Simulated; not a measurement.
# V_Si in ThSiO4 (I4_1/amd), charge 0

One charge state (0) of a vacancy in ThSiO4 (I4_1/amd), run in a cell of 48 host atoms with 1 Si taken out.

Method: plane-wave PAW DFT, PBEsol; relaxation and single points of a defect supercell.

## (1) The structure

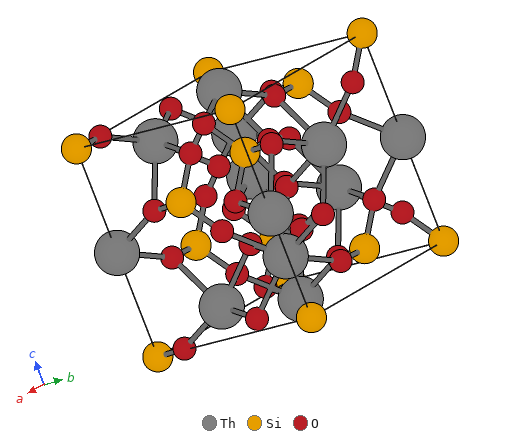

The cell as given, slightly off an axis (thorium grey, silicon orange, oxygen red). Bonds to atoms that aren't drawn are left out. Some periodic images of atoms are drawn too.

The cell holds 47 atoms: 8 Th, 7 Si and 32 O. Cell: a = 9.515 Å, b = 9.515 Å, c = 10.083 Å, α = 58.0°, β = 58.0°, γ = 64.0°. It derives from ThSiO4 (space group I4_1/amd). Nearest the centre at fractional (0.500, 0.500, 0.500): O30 at 1.64 Å, O17 at 1.64 Å, O46 at 1.64 Å, O33 at 1.64 Å, Th4 at 3.15 Å, Th2 at 3.15 Å, O37 at 3.49 Å, O40 at 3.49 Å.

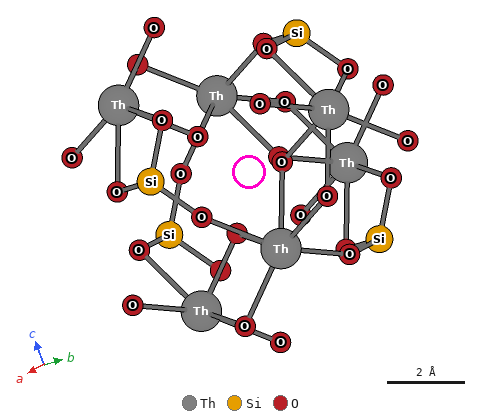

The atoms within 5 Å of the centre. A ring marks the centre wherever it is empty.

Known beforehand: the electronic dielectric constant, (3.70, 3.70, 3.93), and the static one, (13.47, 13.47, 11.97), from a response run on this crystal (DFPT, PBEsol) at that run's own cell.

The cell's shortest repeat is 9.5 Å.

## (2) Relaxing the atoms, PBEsol

Each atom starts 0.05 Å or so off its site in a random direction: a symmetric start keeps its symmetry, and would miss off-centre moves and Jahn–Teller distortions. Forces are taken at the zone centre alone.

A first try with fixed occupations did not converge (80 cycles in all, 12 s). This run has a Fermi–Dirac width of 0.01 eV.

Contents of q0.relax_smeared/input.yaml:

```yaml
crystal:
  lattice:
    - [0.0, 7.12975487, 6.30160584]
    - [7.12975487, 0.0, 6.30160584]
    - [7.12975487, 7.12975487, 0.0]
  atoms:
    - { symbol: Th, position: [0.0, 0.0, 0.5] }
    - { symbol: Th, position: [0.25, 0.25, 0.75] }
    - { symbol: Th, position: [0.5, 0.5, 0.0] }
    - { symbol: Th, position: [0.75, 0.75, 0.25] }
    - { symbol: Th, position: [0.125, 0.625, 0.375] }
    - { symbol: Th, position: [0.375, 0.875, 0.625] }
    - { symbol: Th, position: [0.625, 0.125, 0.875] }
    - { symbol: Th, position: [0.875, 0.375, 0.125] }
    - { symbol: Si, position: [0.0, 0.0, 0.0] }
    - { symbol: Si, position: [0.25, 0.25, 0.25] }
    - { symbol: Si, position: [0.75, 0.75, 0.75] }
    - { symbol: Si, position: [0.125, 0.625, 0.875] }
    - { symbol: Si, position: [0.375, 0.875, 0.125] }
    - { symbol: Si, position: [0.625, 0.125, 0.375] }
    - { symbol: Si, position: [0.875, 0.375, 0.625] }
    - { symbol: O, position: [0.24484005, 0.42207044, 0.25515995] }
    - { symbol: O, position: [0.49484005, 0.67207044, 0.50515995] }
    - { symbol: O, position: [0.74484005, 0.92207044, 0.75515995] }
    - { symbol: O, position: [0.99484005, 0.17207044, 0.00515995] }
    - { symbol: O, position: [0.11984005, 0.79707044, 0.70292956] }
    - { symbol: O, position: [0.36984005, 0.04707044, 0.95292956] }
    - { symbol: O, position: [0.61984005, 0.29707044, 0.20292956] }
    - { symbol: O, position: [0.86984005, 0.54707044, 0.45292956] }
    - { symbol: O, position: [0.04707044, 0.36984005, 0.63015995] }
    - { symbol: O, position: [0.29707044, 0.61984005, 0.88015995] }
    - { symbol: O, position: [0.54707044, 0.86984005, 0.13015995] }
    - { symbol: O, position: [0.79707044, 0.11984005, 0.38015995] }
    - { symbol: O, position: [0.17207044, 0.99484005, 0.82792956] }
    - { symbol: O, position: [0.42207044, 0.24484005, 0.07792956] }
    - { symbol: O, position: [0.67207044, 0.49484005, 0.32792956] }
    - { symbol: O, position: [0.92207044, 0.74484005, 0.57792956] }
    - { symbol: O, position: [0.07792956, 0.25515995, 0.24484005] }
    - { symbol: O, position: [0.32792956, 0.50515995, 0.49484005] }
    - { symbol: O, position: [0.57792956, 0.75515995, 0.74484005] }
    - { symbol: O, position: [0.82792956, 0.00515995, 0.99484005] }
    - { symbol: O, position: [0.20292956, 0.88015995, 0.29707044] }
    - { symbol: O, position: [0.45292956, 0.13015995, 0.54707044] }
    - { symbol: O, position: [0.70292956, 0.38015995, 0.79707044] }
    - { symbol: O, position: [0.95292956, 0.63015995, 0.04707044] }
    - { symbol: O, position: [0.13015995, 0.45292956, 0.86984005] }
    - { symbol: O, position: [0.38015995, 0.70292956, 0.11984005] }
    - { symbol: O, position: [0.63015995, 0.95292956, 0.36984005] }
    - { symbol: O, position: [0.88015995, 0.20292956, 0.61984005] }
    - { symbol: O, position: [0.00515995, 0.82792956, 0.17207044] }
    - { symbol: O, position: [0.25515995, 0.07792956, 0.42207044] }
    - { symbol: O, position: [0.50515995, 0.32792956, 0.67207044] }
    - { symbol: O, position: [0.75515995, 0.57792956, 0.92207044] }
  host:
    repeats: [1, 1, 1]
    atoms:
      - { symbol: Th, position: [0.0, 0.0, 0.5] }
      - { symbol: Th, position: [0.25, 0.25, 0.75] }
      # ... 46 more atoms of the perfect host
basis:
  ecutwfc: 420
  xc_grid: 2
hamiltonian:
  xc: pbesol
kpoints:
  mp_grid: { grid: [1, 1, 1] }
scf:
  occupations: { method: fermi_dirac, width: 0.01 }
  max_iter: 80
output:
  forces: true
  charged_corrections:
    epsilon: [3.7, 3.7, 3.93]
    static_epsilon: [13.47, 13.47, 11.97]
    defect_position: [0.5, 0.5, 0.5]
relax:
  f_tol: 0.02
  max_steps: 80
  random_displacement: { amplitude: 0.05, seed: 458 }
checkpoint:
  write: "../q0.relax_smeared.run"
  compress: false
  write_wavefunctions: true
  write_every: 100000
```

Command:

```
> dft run input.yaml --threads 4 --pin off --max-ram 7536MiB --backend cpu --events-out ev --progress --plain --runs-dir out
```

Numbers of over 12 decimals in the logs are rounded to 6 here.

What it wrote:

```text
[... repeated set-up lines and file paths are left out, and long positions are rounded to six places ...]
Engine: dft, aarch64-unknown-linux-gnu
Pseudopotentials: kind: paw
Pseudopotential: Th, paw, valence charge 12, recommended cutoff 420 eV (normal), Th.paw
Pseudopotential: Si, paw, valence charge 4, recommended cutoff 420 eV (normal), Si.paw
Pseudopotential: O, paw, valence charge 6, recommended cutoff 420 eV (normal), O.paw
Functional definition: PBEsol
  exchange = pbesol_x
  correlation = pbesol_c
Crystal: 47 atoms, lattice volume = 640.664 Å³
Basis set: ecut = 420 eV, 12505 PW (Γ), exchange–correlation on 128×128×144 points (8 copies of the dense FFT grid, shifted against one another)
Bands: 205, of which v1, the nominal top of the filled ones, is band 158 counted from 1 (157 counted from 0)
Symmetry: 1 space group operations
k-points: 1
Non-local potential: Th, projectors of the file, l = 0: 3, l = 1: 2, l = 2: 2, l = 3: 3
Non-local potential: Si, projectors of the file, l = 0: 2, l = 1: 2, l = 2: 2
Non-local potential: O, projectors of the file, l = 0: 2, l = 1: 2, l = 2: 1
PAW form: soft (Blöchl's): semilocal exchange-correlation on the pseudo side does not see the compensation charge
PAW frozen core: Th, regenerated for the run's functional, and the local potential with it (the file was generated under x = pbe(κ = 0.804, μ = 0.219515), c = pbe(β = 0.066725))
PAW frozen core: Si, regenerated for the run's functional, and the local potential with it (the file was generated under x = pbe(κ = 0.804, μ = 0.219515), c = pbe(β = 0.066725))
PAW frozen core: O, regenerated for the run's functional, and the local potential with it (the file was generated under x = pbe(κ = 0.804, μ = 0.219515), c = pbe(β = 0.066725))
PAW one-centre angular grid: Th, 590 points (default); XC on 64 Gauss nodes
PAW one-centre angular grid: Si, 110 points (default); XC on 64 Gauss nodes
PAW one-centre angular grid: O, 110 points (default); XC on 64 Gauss nodes
Initial density: superposition of atomic densities (neutral atoms: chi_scale 0, normalization atom), corrected by the library's trained network
Initial wavefunctions: pseudopotential atomic-orbital guess
Functional: x = pbesol(κ = 0.804, μ = 0.123457), c = pbesol(β = 0.046)
SCF iter   1: F=—  HF=-126811.743439 eV  |F-HF|=—  |Δ(HF+E_count)|=         —  Δρ=2.62e-2  dr2=4.15e0  ethr=1.77e-3  ⟨swp⟩=7.0  Hψ=828  notcnv=0  defer=3
preconditioner: auto → LDOS  [insulator: Δε(μ)=0.099 eV  Ē_g=12.708 eV  σ=0.010 eV  W_gap=0.99  n_scr=160 (ndim 8)  ℏωp=25.4 eV  f_vac=0.034  D(μ)=3.00/eV (n_scr^D=12)  ε∞_Penn≈5.0  β→1.0]
SCF iter   2: F=—  HF=-126812.440695 eV  |F-HF|=—  |Δ(HF+E_count)|=   6.97e-1  Δρ=4.71e-2  dr2=8.58e0  ethr=1.31e-3  ⟨swp⟩=3.0  Hψ=399  notcnv=0  defer=38
SCF iter   3: F=—  HF=-126811.172029 eV  |F-HF|=—  |Δ(HF+E_count)|=    1.27e0  Δρ=2.43e-2  dr2=2.06e0  ethr=1.31e-3  ⟨swp⟩=3.0  Hψ=364  notcnv=0  defer=41
SCF iter   4: F=—  HF=-126811.107874 eV  |F-HF|=—  |Δ(HF+E_count)|=   6.42e-2  Δρ=1.93e-2  dr2=9.19e-1  ethr=6.52e-4  ⟨swp⟩=4.0  Hψ=269  notcnv=0  defer=41
SCF iter   5: F=—  HF=-126810.983645 eV  |F-HF|=—  |Δ(HF+E_count)|=   1.24e-1  Δρ=1.20e-2  dr2=3.81e-1  ethr=2.91e-4  ⟨swp⟩=2.0  Hψ=238  notcnv=0  defer=39
SCF iter   6: F=—  HF=-126810.944746 eV  |F-HF|=—  |Δ(HF+E_count)|=   3.89e-2  Δρ=1.25e-2  dr2=4.42e-1  ethr=1.21e-4  ⟨swp⟩=2.0  Hψ=180  notcnv=0  defer=39
SCF iter   7: F=—  HF=-126810.923556 eV  |F-HF|=—  |Δ(HF+E_count)|=   2.12e-2  Δρ=5.93e-3  dr2=1.75e-1  ethr=1.21e-4  ⟨swp⟩=2.0  Hψ=169  notcnv=0  defer=39
SCF iter   8: F=—  HF=-126810.921529 eV  |F-HF|=—  |Δ(HF+E_count)|=   2.03e-3  Δρ=2.90e-3  dr2=3.43e-2  ethr=5.54e-5  ⟨swp⟩=5.0  Hψ=407  notcnv=0  defer=38
SCF iter   9: F=—  HF=-126810.922232 eV  |F-HF|=—  |Δ(HF+E_count)|=   7.04e-4  Δρ=4.11e-3  dr2=4.95e-2  ethr=1.09e-5  ⟨swp⟩=2.0  Hψ=173  notcnv=0  defer=38
SCF iter  10: F=—  HF=-126810.920305 eV  |F-HF|=—  |Δ(HF+E_count)|=   1.93e-3  Δρ=1.78e-3  dr2=1.96e-2  ethr=1.09e-5  ⟨swp⟩=1.0  Hψ=167  notcnv=0  defer=38
SCF iter  11: F=—  HF=-126810.920058 eV  |F-HF|=—  |Δ(HF+E_count)|=   2.47e-4  Δρ=1.69e-3  dr2=1.07e-2  ethr=6.19e-6  ⟨swp⟩=1.0  Hψ=167  notcnv=0  defer=38
SCF iter  12: F=—  HF=-126810.919345 eV  |F-HF|=—  |Δ(HF+E_count)|=   7.13e-4  Δρ=6.09e-4  dr2=2.64e-3  ethr=3.38e-6  ⟨swp⟩=2.0  Hψ=173  notcnv=0  defer=38
SCF iter  13: F=—  HF=-126810.920291 eV  |F-HF|=—  |Δ(HF+E_count)|=   9.46e-4  Δρ=7.89e-4  dr2=2.51e-3  ethr=8.37e-7  ⟨swp⟩=2.0  Hψ=206  notcnv=0  defer=38
SCF iter  14: F=—  HF=-126810.920197 eV  |F-HF|=—  |Δ(HF+E_count)|=   9.39e-5  Δρ=4.04e-4  dr2=1.11e-3  ethr=7.93e-7  ⟨swp⟩=1.0  Hψ=167  notcnv=0  defer=38
SCF iter  15: F=—  HF=-126810.920165 eV  |F-HF|=—  |Δ(HF+E_count)|=   3.16e-5  Δρ=3.14e-4  dr2=8.36e-4  ethr=3.52e-7  ⟨swp⟩=1.0  Hψ=167  notcnv=0  defer=38
SCF iter  16: F=—  HF=-126810.920118 eV  |F-HF|=—  |Δ(HF+E_count)|=   4.77e-5  Δρ=3.19e-4  dr2=6.34e-4  ethr=2.65e-7  ⟨swp⟩=1.0  Hψ=167  notcnv=0  defer=38
SCF iter  17: F=—  HF=-126810.920110 eV  |F-HF|=—  |Δ(HF+E_count)|=   7.29e-6  Δρ=3.35e-4  dr2=5.76e-4  ethr=2.00e-7  ⟨swp⟩=1.0  Hψ=167  notcnv=0  defer=38
SCF iter  18: F=—  HF=-126810.920077 eV  |F-HF|=—  |Δ(HF+E_count)|=   3.38e-5  Δρ=2.15e-4  dr2=2.84e-4  ethr=1.82e-7  ⟨swp⟩=1.0  Hψ=167  notcnv=0  defer=38
SCF iter  19: F=—  HF=-126810.920078 eV  |F-HF|=—  |Δ(HF+E_count)|=   1.10e-6  Δρ=1.59e-4  dr2=2.01e-4  ethr=8.99e-8  ⟨swp⟩=1.0  Hψ=167  notcnv=0  defer=38
SCF iter  20: F=—  HF=-126810.920079 eV  |F-HF|=—  |Δ(HF+E_count)|=   8.88e-7  Δρ=1.26e-4  dr2=1.37e-4  ethr=6.37e-8  ⟨swp⟩=1.0  Hψ=167  notcnv=0  defer=38
SCF iter  21: F=—  HF=-126810.920077 eV  |F-HF|=—  |Δ(HF+E_count)|=   1.48e-6  Δρ=1.26e-4  dr2=1.40e-4  ethr=4.33e-8  ⟨swp⟩=1.0  Hψ=167  notcnv=0  defer=38
SCF iter  22: F=—  HF=-126810.920076 eV  |F-HF|=—  |Δ(HF+E_count)|=   1.13e-6  Δρ=1.39e-4  dr2=1.02e-4  ethr=4.33e-8  ⟨swp⟩=1.0  Hψ=167  notcnv=0  defer=38
SCF iter  23: F=—  HF=-126810.920074 eV  |F-HF|=—  |Δ(HF+E_count)|=   1.68e-6  Δρ=1.10e-4  dr2=8.21e-5  ethr=3.22e-8  ⟨swp⟩=1.0  Hψ=205  notcnv=0  defer=38
SCF iter  24: F=—  HF=-126810.920074 eV  |F-HF|=—  |Δ(HF+E_count)|=   6.94e-7  Δρ=5.71e-5  dr2=3.64e-5  ethr=2.60e-8  ⟨swp⟩=1.0  Hψ=167  notcnv=0  defer=38
SCF iter  25: F=—  HF=-126810.920074 eV  |F-HF|=—  |Δ(HF+E_count)|=   1.26e-7  Δρ=5.16e-5  dr2=2.79e-5  ethr=1.15e-8  ⟨swp⟩=1.0  Hψ=167  notcnv=0  defer=38
SCF iter  26: F=—  HF=-126810.920073 eV  |F-HF|=—  |Δ(HF+E_count)|=   4.20e-7  Δρ=5.64e-5  dr2=2.28e-5  ethr=8.82e-9  ⟨swp⟩=1.0  Hψ=167  notcnv=0  defer=38
SCF iter  27: F=—  HF=-126810.920073 eV  |F-HF|=—  |Δ(HF+E_count)|=   2.73e-7  Δρ=4.06e-5  dr2=1.65e-5  ethr=7.22e-9  ⟨swp⟩=1.0  Hψ=167  notcnv=0  defer=38
SCF iter  28: F=—  HF=-126810.920073 eV  |F-HF|=—  |Δ(HF+E_count)|=   2.01e-7  Δρ=3.68e-5  dr2=1.27e-5  ethr=5.23e-9  ⟨swp⟩=1.0  Hψ=167  notcnv=0  defer=38
SCF iter  29: F=-126810.920066 eV  HF=-126810.920072 eV  |F-HF|=6.10e-6  |Δ(HF+E_count)|=   4.36e-7  Δρ=2.78e-5  dr2=6.62e-6  ethr=3.16e-9  ⟨swp⟩=3.0  Hψ=453  notcnv=0
SCF 1 converged in 29 iterations: F = -126810.920066 eV  dr2 = 6.62e-6
  greatest PAW one-centre occupation: 0.980 electrons in one spin orbital (limit 2), on the Th atom at site 4 (counted from 0), in its partial waves of l = 0
relax step   1: F+E_penalty+E_count = -126810.92006615 eV  Δ(F+E_penalty+E_count) = +0.000e0 eV  max|allowed force component| = 2.901e0 eV/Å  Δτ_max = 0.0000 Å  (29 SCF iters, dr2 threshold 1.00e-5 eV, accepted)
[... the SCF cycles and remarks between the steps are left out from here to the last step ...]
relax step   2: F+E_penalty+E_count = -126812.02632630 eV  Δ(F+E_penalty+E_count) = -1.106e0 eV  max|allowed force component| = 1.914e0 eV/Å  Δτ_max = 0.1974 Å  (17 SCF iters, dr2 threshold 1.00e-4 eV, accepted)
relax step   3: F+E_penalty+E_count = -126812.69631235 eV  Δ(F+E_penalty+E_count) = -6.700e-1 eV  max|allowed force component| = 7.554e-1 eV/Å  Δτ_max = 0.1221 Å  (9 SCF iters, dr2 threshold 1.00e-4 eV, accepted)
relax step   4: F+E_penalty+E_count = -126812.81639839 eV  Δ(F+E_penalty+E_count) = -1.201e-1 eV  max|allowed force component| = 2.234e-1 eV/Å  Δτ_max = 0.1042 Å  (7 SCF iters, dr2 threshold 8.89e-5 eV, accepted)
relax step   5: F+E_penalty+E_count = -126812.85290630 eV  Δ(F+E_penalty+E_count) = -3.651e-2 eV  max|allowed force component| = 6.793e-2 eV/Å  Δτ_max = 0.0566 Å  (12 SCF iters, dr2 threshold 4.37e-6 eV, accepted)
relax step   6: F+E_penalty+E_count = -126812.85628639 eV  Δ(F+E_penalty+E_count) = -3.380e-3 eV  max|allowed force component| = 2.863e-2 eV/Å  Δτ_max = 0.0124 Å  (12 SCF iters, dr2 threshold 4.04e-7 eV, accepted)
SCF iter   1: F=—  HF=-126812.855458 eV  |F-HF|=—  |Δ(HF+E_count)|=         —  Δρ=2.61e-4  dr2=4.46e-4  ethr=1.93e-6  ⟨swp⟩=4.0  Hψ=436  notcnv=0  defer=35
SCF iter   2: F=—  HF=-126812.855510 eV  |F-HF|=—  |Δ(HF+E_count)|=   5.16e-5  Δρ=4.81e-4  dr2=1.95e-3  ethr=1.41e-7  ⟨swp⟩=2.0  Hψ=334  notcnv=0  defer=35
SCF iter   3: F=—  HF=-126812.855413 eV  |F-HF|=—  |Δ(HF+E_count)|=   9.69e-5  Δρ=2.64e-4  dr2=5.78e-4  ethr=1.41e-7  ⟨swp⟩=2.0  Hψ=270  notcnv=0  defer=35
SCF iter   4: F=—  HF=-126812.855368 eV  |F-HF|=—  |Δ(HF+E_count)|=   4.49e-5  Δρ=1.26e-4  dr2=1.31e-4  ethr=1.41e-7  ⟨swp⟩=2.0  Hψ=179  notcnv=0  defer=35
SCF iter   5: F=—  HF=-126812.855413 eV  |F-HF|=—  |Δ(HF+E_count)|=   4.47e-5  Δρ=2.84e-5  dr2=4.66e-6  ethr=4.14e-8  ⟨swp⟩=2.0  Hψ=179  notcnv=0  defer=35
SCF iter   6: F=—  HF=-126812.856487 eV  |F-HF|=—  |Δ(HF+E_count)|=   1.07e-3  Δρ=1.85e-5  dr2=2.61e-6  ethr=1.48e-9  ⟨swp⟩=3.0  Hψ=253  notcnv=0  defer=35
SCF iter   7: F=—  HF=-126812.856487 eV  |F-HF|=—  |Δ(HF+E_count)|=   1.05e-8  Δρ=1.58e-5  dr2=2.00e-6  ethr=8.26e-10  ⟨swp⟩=2.0  Hψ=220  notcnv=0  defer=35
SCF iter   8: F=—  HF=-126812.856487 eV  |F-HF|=—  |Δ(HF+E_count)|=   7.00e-8  Δρ=7.63e-6  dr2=4.57e-7  ethr=6.34e-10  ⟨swp⟩=1.0  Hψ=170  notcnv=0  defer=35
SCF iter   9: F=—  HF=-126812.856487 eV  |F-HF|=—  |Δ(HF+E_count)|=   1.13e-8  Δρ=3.75e-6  dr2=1.16e-7  ethr=1.45e-10  ⟨swp⟩=1.0  Hψ=170  notcnv=0  defer=35
SCF iter  10: F=-126812.856487 eV  HF=-126812.856487 eV  |F-HF|=5.28e-8  |Δ(HF+E_count)|=   7.93e-9  Δρ=2.93e-6  dr2=7.07e-8  ethr=3.16e-11  ⟨swp⟩=4.0  Hψ=552  notcnv=0
SCF 7 converged in 10 iterations: F = -126812.856487 eV  dr2 = 7.07e-8
relax step   7: F+E_penalty+E_count = -126812.85648736 eV  Δ(F+E_penalty+E_count) = -2.010e-4 eV  max|allowed force component| = 3.221e-3 eV/Å  Δτ_max = 0.0025 Å  (10 SCF iters, accepted)
NSCF: frozen V_eff on 1 k-points
the band table was solved once a step of the walk had ended and its energy, with any forces and stress, was formed, with the checks that follow a solve (993 applications of the Hamiltonian). They found nothing against the state; [...]
SCF converged after 10 iterations
Free energy (F): -126812.856487 eV
Harris-Foulkes:  -126812.856487 eV  (|F-HF|=5.28e-8)
Internal energy: -126812.856194 eV  (E = F + TS)
E sigma→0 (E₀):  -126812.856341 eV
Entropy (-TS):   -0.000293 eV (-0.006 meV/atom)
Fermi energy:    7.196988 eV
--- Per-component energies (eV) ---
  E_band       = -516.509291
  E_kinetic    = 7773.904251
  E_local      = -15754.193599  (includes V_loc(G=0)·N_el)
  E_nonlocal   = 2987.443889
  E_hartree    = 5397.251382
  E_xc         = -5828.880529
  E_vxc        = -4774.736821  (∫ρ·V_xc dr)
  E_paw        = -103360.436748  (= ΣΔE_a)
  E_vpaw       = -1543.509368  (= ΣTr[D̂ρ^β])
  E_aug_tail   = 0.078353  (compensation charges beyond the density's cutoff)
  E_ewald      = -18030.471961
  E_core_change = 2.448767  (= ΣΔE_core)
  E_smearing   = -0.000293  (= −TS)
  E_closure    = 0.000000  (closes the sum)
  Σ components = -126812.856487   (vs F -126812.856487, Δ=0.00e0)
--- Forces (eV/Å), atoms counted from 1 ---
  atom   1  Th    -0.00005812     0.00057765    -0.00009666
  atom   2  Th     0.00055376     0.00007440    -0.00063911
  [... 1 atom left out ...]
  atom   4  Th     0.00020778    -0.00077336     0.00074958
  [... 12 atoms left out ...]
  atom  17  O      0.00074941    -0.00015012    -0.00083990
  [... 5 atoms left out ...]
  atom  23  O     -0.00025903     0.00002981    -0.00031961
  [... 2 atoms left out ...]
  atom  26  O      0.00038874    -0.00050633     0.00054217
  [... 3 atoms left out ...]
  atom  30  O     -0.00289034     0.00087532    -0.00031386
  [... 2 atoms left out ...]
  atom  33  O      0.00031220    -0.00105418     0.00115143
  [... 3 atoms left out ...]
  atom  37  O      0.00016329    -0.00022428     0.00092030
  [... 2 atoms left out ...]
  atom  40  O      0.00052953     0.00085004    -0.00107357
  [... 5 atoms left out ...]
  atom  46  O      0.00076410     0.00173680    -0.00021627
  [... 1 atom left out ...]
  max |Σ_I F_I| component: 1.72e-4 eV/Å
--- Band table (eV) ---
  k-point 0: bands = ["-29.1614", "-29.1534", "-29.0782", "-29.0605", [... 197 left out ...] "13.4767", "13.4768", "13.4846", "13.4893"]
--- Relaxed structure (7 steps of the walk, 7 accepted, 0 SCFs on fresh bases) ---
  F+E_penalty+E_count = -126812.85648736 eV   max|allowed force component| = 3.221e-3 eV/Å
  atoms:
    - { symbol: Th, position: [0.000377, -0.000264, 0.499575] }
    - { symbol: Th, position: [0.255348, 0.254706, 0.744685] }
    [... 1 atom left out ...]
    - { symbol: Th, position: [0.745395, 0.744774, 0.254645] }
    [... 12 atoms left out ...]
    - { symbol: O, position: [0.501192, 0.692271, 0.498803] }
    [... 5 atoms left out ...]
    - { symbol: O, position: [0.871563, 0.546200, 0.453106] }
    [... 2 atoms left out ...]
    - { symbol: O, position: [0.546952, 0.870808, 0.128439] }
    [... 3 atoms left out ...]
    - { symbol: O, position: [0.692782, 0.500652, 0.307142] }
    [... 2 atoms left out ...]
    - { symbol: O, position: [0.307948, 0.498829, 0.500457] }
    [... 3 atoms left out ...]
    - { symbol: O, position: [0.453831, 0.128608, 0.546140] }
    [... 2 atoms left out ...]
    - { symbol: O, position: [0.129177, 0.453315, 0.870711] }
    [... 5 atoms left out ...]
    - { symbol: O, position: [0.499594, 0.307183, 0.692090] }
    [... 1 atom left out ...]
```

Elapsed: 28 s, on 4 threads of Arm Neoverse V2, shared host; peak memory 0.72 GiB; 1.7 min of CPU time.

(Part 1 of 2 ends here.)

[Logs are printed without paths, hosts, clocks, repeated set-up lines and the standing remarks that a program may print on its own settings, such as how far it seeks lower states.]

[Hosts, paths, dates, database ids (printed as entryN), source tags and the programs' standing remarks are cut or masked in the printed files.]

[A defect's name tells the site on which it was built; relaxed atoms can leave that site.]

[For some hosts the program warned that the k-mesh of the response run may be too coarse for force constants and the static dielectric constant; such warnings are not shown here.]
